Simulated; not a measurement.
# Run report: Sn3Ru, single-point calculation

Sn3Ru (Fm-3m, 4 atoms in the cell), computed with DFT PBE, scalar-relativistic, plane waves, PAW, spin-polarised.

The structure was made by a generator, so it may or may not be a known phase.

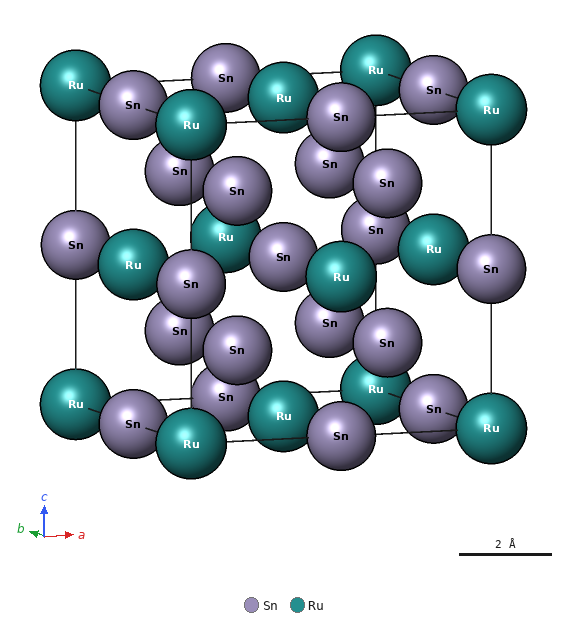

The structure (spheres-only view of the cell 4 times as large as that of the calculation, set on its symmetry axes, seen slightly off an axis).

Results in brief:

```csv
quantity,value
outcome,converged
space group (tolerance 0.01 Å),Fm-3m (225)
electrons treated,58
free energy,−23949.8806 eV
Fermi energy,13.808 eV
gap on the k-point mesh,none (metallic)
net moment of the cell,0.00 μB
integrated absolute moment,0.00 μB
pressure,0.03 GPa
largest force (length of the vector),under 0.001 eV/Å
hardware,"1 thread of Arm Neoverse V2, 24 GiB of memory available, shared host"
wall time,6.7 s
peak memory,0.36 GiB
```

Remarks:

The program warns: some starting moments were not kept.

Input:
```yaml
crystal:
  lattice:
    - [0.0, 3.520858186, 3.520858186]
    - [3.520858186, 0.0, 3.520858186]
    - [3.520858186, 3.520858186, 0.0]
  atoms:
    - { symbol: Sn, position: [0.25, 0.25, 0.25] }
    - { symbol: Sn, position: [0.75, 0.75, 0.75] }
    - { symbol: Sn, position: [0.5, 0.5, 0.5] }
    - { symbol: Ru, position: [0.0, 0.0, 0.0], spin: 1.0 }
basis:
  ecutwfc: 420
kpoints:
  mp_grid: { grid: [4, 4, 4] }
hamiltonian:
  xc: pbe
scf:
  occupations: { method: gaussian, width: 0.1 }
  lower_state_search: "off"
output:
  forces: true
  stress: true
  eigenvalues: true
  populations: true
magnetization:
  spin_polarized: true
```

Run as:
```bash
dft run input.yaml --threads 1 --pin off --max-ram 2560MiB --backend cpu --events-out ev --progress --plain --runs-dir out
```

Log:
```
Engine: dft, aarch64-unknown-linux-gnu
Pseudopotentials: kind: paw
Pseudopotential: Sn, paw, valence charge 14, recommended cutoff 420 eV (normal), Sn.paw
Pseudopotential: Ru, paw, valence charge 16, recommended cutoff 420 eV (normal), Ru.paw
Functional definition: PBE
  parameter kappa = 0.804
  parameter beta = 0.06672455060314922
  exchange = pbe_x(kappa = kappa, mu = beta*pi^2/3)
  correlation = pbe_c(beta = beta)
Crystal: 4 atoms, lattice volume = 87.292 Å³
Basis set: ecut = 420 eV, 1687 PW (Γ), exchange–correlation on 72×72×72 points (8 copies of the dense FFT grid, shifted against one another)
Bands: 36, of which v1, the nominal top of the filled ones, is band 29 counted from 1 (28 counted from 0)
Symmetry: 48 space group operations
Space group: Fm-3m (ITA 225), of the structure as read, at distance tolerance 4.4e-5 Å
Magnetic group: BNS 225.116 (UNI 1618), of the structure as read, at distance tolerance 4.4e-5 Å
k-points: 8 of 64
Non-local potential: Sn, projectors of the file, l = 0: 2, l = 1: 2, l = 2: 2, l = 3: 2
Non-local potential: Ru, projectors of the file, l = 0: 3, l = 1: 2, l = 2: 2, l = 3: 1
PAW form: soft (Blöchl's): semilocal exchange-correlation on the pseudo side does not see the compensation charge
PAW one-centre angular grid: Sn, 590 points (default); XC on 64 Gauss nodes
PAW one-centre angular grid: Ru, 590 points (default); XC on 64 Gauss nodes
Initial density: superposition of atomic densities (chi_scale 0.1, normalization cell)
Starting moments: Σ|m| = 1 μB on 1 of 4 sites
Initial wavefunctions: pseudopotential atomic-orbital guess
Functional: x = pbe(κ = 0.804, μ = 0.2195149727645171), c = pbe(β = 0.06672455060314922)
iter 1 solved again at ethr=1.47e-3 eV; its pass at ethr=3.10e-3 eV (dr2=8.51e-1 eV) is discarded
SCF iter   1: F=—  HF=-23950.056655 eV  |F-HF|=—  |Δ(HF+E_count)|=         —  Δρ=3.00e-2 (↑3.00e-2 ↓1.39e-2)  dr2=8.57e-1  dr2_m=2.61e-1  M=0.167 μB ∫|m|=0.526 μB  β_m=0.30  ethr=1.47e-3  ⟨swp⟩=1.0  Hψ=2987  notcnv=0
preconditioner: auto → Resta (q_TF=auto, 2.549 Å⁻¹)  ε∞=3.7  [insulator: Δε(μ)=0.201 eV  Ē_g=17.088 eV  σ=0.100 eV  W_gap=0.81  n_scr=26 (ndim 8)  ℏωp=28.1 eV  f_vac=0.000  D(μ)=0.95/eV (n_scr^D=0)  ε∞_Penn≈3.7]
spin=Collinear: Resta preconditioning applied to the charge; magnetization (m = ρ↑ − ρ↓) channel mixes plain (no charge-response kernel on spin).
SCF iter   2: F=—  HF=-23949.946925 eV  |F-HF|=—  |Δ(HF+E_count)|=   1.10e-1  Δρ=1.71e-2 (↑1.71e-2 ↓1.51e-2)  dr2=4.07e-1  dr2_m=1.52e-1  M=0.158 μB ∫|m|=0.443 μB  β_m=0.30  ethr=1.47e-3  ⟨swp⟩=2.0  Hψ=721  notcnv=0
SCF iter   3: F=—  HF=-23949.902035 eV  |F-HF|=—  |Δ(HF+E_count)|=   4.49e-2  Δρ=1.44e-2 (↑1.44e-2 ↓9.86e-3)  dr2=1.81e-1  dr2_m=8.63e-2  M=0.156 μB ∫|m|=0.395 μB  β_m=0.30  ethr=7.01e-4  ⟨swp⟩=2.0  Hψ=685  notcnv=0  defer=3
SCF iter   4: F=—  HF=-23949.861703 eV  |F-HF|=—  |Δ(HF+E_count)|=   4.03e-2  Δρ=8.33e-3 (↑7.69e-3 ↓8.33e-3)  dr2=5.23e-3  dr2_m=4.90e-2  M=0.154 μB ∫|m|=0.355 μB  β_m=0.30  ethr=3.11e-4  ⟨swp⟩=2.7  Hψ=1202  notcnv=0  defer=24
SCF iter   5: F=—  HF=-23949.865959 eV  |F-HF|=—  |Δ(HF+E_count)|=   4.26e-3  Δρ=6.44e-3 (↑5.83e-3 ↓6.44e-3)  dr2=1.08e-3  dr2_m=2.99e-2  M=0.150 μB ∫|m|=0.313 μB  β_m=0.30  ethr=9.02e-6  ⟨swp⟩=2.0  Hψ=968  notcnv=0  defer=24
SCF iter   6: F=—  HF=-23949.870400 eV  |F-HF|=—  |Δ(HF+E_count)|=   4.44e-3  Δρ=4.87e-3 (↑4.80e-3 ↓4.87e-3)  dr2=1.81e-4  dr2_m=1.86e-2  M=0.143 μB ∫|m|=0.279 μB  β_m=0.30  ethr=1.86e-6  ⟨swp⟩=2.0  Hψ=621  notcnv=0  defer=24
SCF iter   7: F=—  HF=-23949.873238 eV  |F-HF|=—  |Δ(HF+E_count)|=   2.84e-3  Δρ=3.90e-3 (↑3.85e-3 ↓3.90e-3)  dr2=6.67e-6  dr2_m=1.20e-2  M=0.136 μB ∫|m|=0.249 μB  β_m=0.30  ethr=3.13e-7  ⟨swp⟩=2.1  Hψ=1001  notcnv=0  defer=24
SCF iter   8: F=—  HF=-23949.875147 eV  |F-HF|=—  |Δ(HF+E_count)|=   1.91e-3  Δρ=3.16e-3 (↑3.15e-3 ↓3.16e-3)  dr2=2.28e-6  dr2_m=7.95e-3  M=0.128 μB ∫|m|=0.223 μB  β_m=0.30  ethr=1.15e-8  ⟨swp⟩=2.8  Hψ=1071  notcnv=0  defer=24
SCF iter   9: F=—  HF=-23949.876464 eV  |F-HF|=—  |Δ(HF+E_count)|=   1.32e-3  Δρ=2.61e-3 (↑2.61e-3 ↓2.58e-3)  dr2=3.38e-6  dr2_m=5.39e-3  M=0.120 μB ∫|m|=0.201 μB  β_m=0.30  ethr=3.92e-9  ⟨swp⟩=3.0  Hψ=1107  notcnv=0  defer=24
Mixer restart at iter 9: flushing history
spin-set hold released at iteration 9 (site moments contracting): the magnetisation degrees of freedom join the quasi-Newton model from the next iteration; the mixer history was flushed
SCF iter  10: F=—  HF=-23949.877396 eV  |F-HF|=—  |Δ(HF+E_count)|=   9.32e-4  Δρ=2.18e-3 (↑2.15e-3 ↓2.18e-3)  dr2=1.24e-6  dr2_m=3.75e-3  M=0.113 μB ∫|m|=0.181 μB  β_m=0.44  ethr=3.92e-9  ⟨swp⟩=2.9  Hψ=1105  notcnv=0  defer=26
SCF iter  11: F=—  HF=-23949.879611 eV  |F-HF|=—  |Δ(HF+E_count)|=   2.22e-3  Δρ=1.16e-3 (↑1.16e-3 ↓7.08e-4)  dr2=3.91e-4  dr2_m=6.94e-4  M=0.079 μB ∫|m|=0.109 μB  β_m=0.55  ethr=2.14e-9  ⟨swp⟩=3.9  Hψ=1549  notcnv=0  defer=26
SCF iter  12: F=—  HF=-23949.880157 eV  |F-HF|=—  |Δ(HF+E_count)|=   5.46e-4  Δρ=4.74e-4 (↑3.99e-4 ↓4.74e-4)  dr2=2.70e-5  dr2_m=1.51e-4  M=0.055 μB ∫|m|=0.068 μB  β_m=0.77  ethr=2.14e-9  ⟨swp⟩=3.4  Hψ=1493  notcnv=0  defer=26
SCF iter  13: F=—  HF=-23949.880379 eV  |F-HF|=—  |Δ(HF+E_count)|=   2.22e-4  Δρ=2.97e-4 (↑2.97e-4 ↓2.82e-4)  dr2=1.37e-6  dr2_m=6.69e-5  M=0.038 μB ∫|m|=0.046 μB  β_m=0.89  ethr=2.14e-9  ⟨swp⟩=3.0  Hψ=1472  notcnv=0  defer=26
SCF iter  14: F=—  HF=-23949.880554 eV  |F-HF|=—  |Δ(HF+E_count)|=   1.75e-4  Δρ=5.13e-5 (↑5.13e-5 ↓5.04e-5)  dr2=9.03e-8  dr2_m=2.06e-6  M=0.002 μB ∫|m|=0.003 μB  β_m=0.94  ethr=2.14e-9  ⟨swp⟩=3.6  Hψ=1494  notcnv=0  defer=26
iter 15 did not close the SCF: its close was put off for a magnetic moment that had not settled (scf_convergence_deferred on its scf_iter line)
SCF iter  15: F=-23949.880559 eV  HF=-23949.880559 eV  |F-HF|=4.67e-8  |Δ(HF+E_count)|=   4.28e-6  Δρ=1.14e-5 (↑1.14e-5 ↓9.71e-6)  dr2=7.64e-9  dr2_m=8.93e-8  M=-0.001 μB ∫|m|=0.001 μB  β_m=0.97  ethr=1.56e-10  ⟨swp⟩=9.8  Hψ=2993  notcnv=0
iter 16 did not close the SCF: its close was put off for a magnetic moment that had not settled (scf_convergence_deferred on its scf_iter line)
SCF iter  16: F=-23949.880559 eV  HF=-23949.880559 eV  |F-HF|=4.66e-10  |Δ(HF+E_count)|=   1.78e-7  Δρ=1.45e-6 (↑1.45e-6 ↓1.05e-6)  dr2=5.28e-10  dr2_m=1.22e-9  M=-0.000 μB ∫|m|=0.000 μB  β_m=0.99  ethr=1.32e-11  ⟨swp⟩=1.9  Hψ=2183  notcnv=0
SCF iter  17: F=-23949.880559 eV  HF=-23949.880559 eV  |F-HF|=2.91e-11  |Δ(HF+E_count)|=   2.62e-9  Δρ=1.29e-7 (↑1.20e-7 ↓1.29e-7)  dr2=2.47e-11  dr2_m=6.30e-12  M=0.000 μB ∫|m|=0.000 μB  ethr=1.00e-12  ⟨swp⟩=1.0  Hψ=1750  notcnv=0
WARN: the starting moments were not kept: the SCF closed with an absolute magnetisation of 1.2e-5 μB, where they sum to 1 μB in size (1 site). That is at most 0.1 of that sum. Measured as dr2_m measures the in/out step, that magnetisation stands 2.9e-11 eV from none, at or under the dr2_threshold of 1.0e-7 eV: it is no larger than a step whose dr2_m would equal this threshold. The system may hold no moment; this SCF shows only that its start led to no more than that. To try another start: raise the starting moments (crystal.atoms[].spin, magnetization.per_species, magnetization.initial_magnetization, or on a non-collinear deck that types none of these the spinor_matrix: blocks that start its atoms; where the total moment is fixed, keep their sum and leave initial_magnetization as it is; typed ones take the place of any that the run laid by itself, positive ones on a crystal's lanthanoids without a Hubbard term where scf.initial_density.shell_occupations: [] is typed) or, if the notice of its spin-set hold's release reads "site moments contracting" or "site moments show no strong build", lengthen the hold (scf.mixing.spin_hold: { on: { confirm: 4 } }). Each may lead to a state that holds a moment. A second SCF, from the converged charge density, with the starting moments and any scf.initial_density.shell_occupations laid on it anew, would have followed, and was not run: the deck does not ask for one (magnetization.retry_lost_moments is false, the default). To let it run, set magnetization.retry_lost_moments: true and run the deck again, where that key's refused combinations let it; where memory then withholds it, that run's warning says so.
SCF 1 converged in 17 iterations: F = -23949.880559 eV  dr2 = 2.47e-11
  greatest PAW one-centre occupation: 0.999 electrons in one spin orbital (limit 2), on the Ru atom at site 3 (counted from 0), in its partial waves of l = 0
```

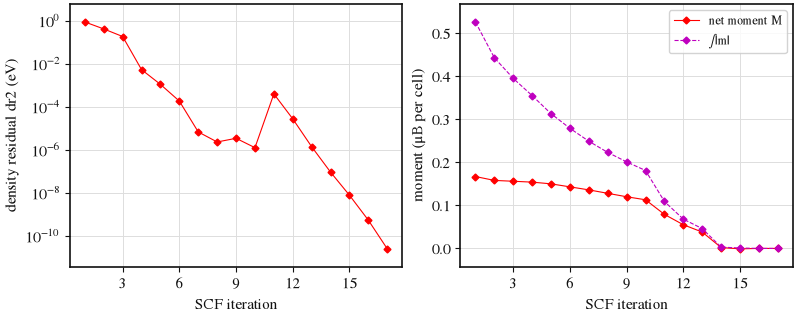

Convergence of the self-consistent field: density residual dr2 and magnetic moment against the SCF iteration. The residual comes down, with one marked jump up, by a factor of about 300, at step 11. The net moment goes from 0.2 to 0.0 μB per cell, and ∫|m| falls to zero.

```
SCF converged after 17 iterations
Magnetization: 0.0000 μB (29.0000 up, 29.0000 down)
Absolute magnetization: 0.0000 μB (∫|ρ↑−ρ↓|, with the PAW one-centre terms)
Spin contamination: 0.0000 ħ² per cell (⟨S²⟩ above its minimum at these occupations)
Per-site moments (μB) at R_I (Å): [(3.0556205704260966e-7, 1.2577754607818386), (3.055620571711011e-7, 1.2577754607818386), (-1.287071414219882e-6, 1.2577754607818386), (7.0168405495194115e-6, 1.2577754607818386)]
Free energy (F): -23949.880559 eV
Harris-Foulkes:  -23949.880559 eV  (|F-HF|=2.91e-11)
Internal energy: -23949.870193 eV  (E = F + TS)
E sigma→0 (E₀):  -23949.875376 eV
Entropy (-TS):   -0.010366 eV (-2.592 meV/atom)
Fermi energy:    13.808000 eV
--- Per-component energies (eV) ---
  E_band       = -303.742368
  E_kinetic    = 1076.054928
  E_local      = -3779.665728  (includes V_loc(G=0)·N_el)
  E_nonlocal   = 249.483564
  E_hartree    = 1982.631134
  E_xc         = -1338.626214
  E_vxc        = -527.629407  (∫ρ·V_xc dr)
  E_paw        = -15869.809727  (= ΣΔE_a)
  E_vpaw       = -1287.247710  (= ΣTr[D̂ρ^β])
  E_aug_tail   = -0.000184  (compensation charges beyond the density's cutoff)
  E_ewald      = -6269.937966
  E_smearing   = -0.010366  (= −TS)
  E_closure    = -0.000000  (closes the sum)
  Σ components = -23949.880559   (vs F -23949.880559, Δ=0.00e0)
--- Forces (eV/Å), atoms counted from 1 ---
  atom   1  Sn     0.00000000    -0.00000000     0.00000000
  atom   2  Sn     0.00000000     0.00000000     0.00000000
  atom   3  Sn     0.00000000     0.00000000    -0.00000000
  atom   4  Ru    -0.00000000    -0.00000000    -0.00000000
  max |Σ_I F_I| component: 1.39e-17 eV/Å
--- Stress (GPa, compression-positive) ---
        0.026194       0.000000      -0.000000
        0.000000       0.026194      -0.000000
        0.000000       0.000000       0.026194
  P = ⅓ Tr σ = 0.0262 GPa (0.262 kbar)
--- Band table (eV; the first three rows and the last of 16) ---
  k-point 0 ↑: bands = ["-57.9044", "-27.9259", "-27.9259", "-27.9259", "-7.8459", "-7.8459", "-7.8459", "-7.8032", "-7.8032", "-7.4586", "-7.4586", "-7.4586", "-7.4434", "-7.4434", "-7.3501", "-7.3501", "-7.3501", "-7.3270", "-7.3270", "2.3562", "9.6493", "10.7578", "10.7578", "10.7578", "11.3768", "12.6528", "12.6528", "12.9140", "12.9140", "12.9140", "15.9272", "15.9272", "15.9272", "16.1618", "16.1618", "16.1618"]
  k-point 1 ↑: bands = ["-57.9044", "-27.9262", "-27.9260", "-27.9260", "-7.8551", "-7.8551", "-7.8450", "-7.7900", "-7.7900", "-7.4471", "-7.4471", "-7.4310", "-7.4310", "-7.4299", "-7.3831", "-7.3614", "-7.3614", "-7.3408", "-7.3408", "2.9442", "7.4794", "9.8352", "10.6087", "10.6087", "12.0343", "12.0343", "12.9123", "13.0579", "14.1653", "14.1653", "14.5290", "14.5290", "15.7213", "17.3642", "17.3642", "18.2979"]
  k-point 2 ↑: bands = ["-57.9044", "-27.9264", "-27.9260", "-27.9260", "-7.8643", "-7.8643", "-7.8394", "-7.7763", "-7.7763", "-7.4270", "-7.4270", "-7.4234", "-7.4069", "-7.4069", "-7.3988", "-7.3947", "-7.3947", "-7.3532", "-7.3532", "4.2920", "5.2282", "9.4779", "10.3406", "10.3406", "11.8706", "12.6277", "12.6277", "13.1194", "13.1194", "14.7791", "14.7791", "14.8518", "17.4551", "18.4635", "19.8741", "19.8741"]
  k-point 7 ↓: bands = ["-57.9044", "-27.9263", "-27.9263", "-27.9261", "-7.8701", "-7.8520", "-7.8520", "-7.7776", "-7.7665", "-7.4462", "-7.4462", "-7.4460", "-7.4296", "-7.4044", "-7.3795", "-7.3795", "-7.3619", "-7.3619", "-7.3308", "5.5589", "6.0111", "6.0111", "8.6648", "11.7163", "11.7163", "12.5804", "12.6990", "13.2835", "14.1553", "14.7605", "14.7605", "16.0516", "18.0215", "19.3491", "19.3491", "19.5033"]
--- Löwdin populations: 4 sites ---
  site symbol       q [e]    m [muB]
     0     Sn     13.9213     0.0000
     1     Sn     13.9213     0.0000
     2     Sn     13.8341    -0.0000
     3     Ru     16.0946     0.0000
  spilling = 0.003944 (of n_electrons = 58.000000)
```

File populations.tsv:
```
# site	symbol	l	j	q_up	q_dn
# orbitals = lowdin
# n_electrons = 58.000000
# spilling = 0.003944
0	Sn	0_5S	-	0.787426	0.787426
0	Sn	1_5P	-	1.176839	1.176838
0	Sn	2_4D	-	4.996373	4.996373
1	Sn	0_5S	-	0.787426	0.787426
1	Sn	1_5P	-	1.176839	1.176838
1	Sn	2_4D	-	4.996373	4.996373
2	Sn	0_5S	-	0.804543	0.804543
2	Sn	1_5P	-	1.116905	1.116907
2	Sn	2_4D	-	4.995609	4.995609
3	Ru	0_4S	-	0.986052	0.986052
3	Ru	0_5S	-	0.267727	0.267727
3	Ru	1_4P	-	2.996056	2.996056
3	Ru	2_4D	-	3.797460	3.797453
```
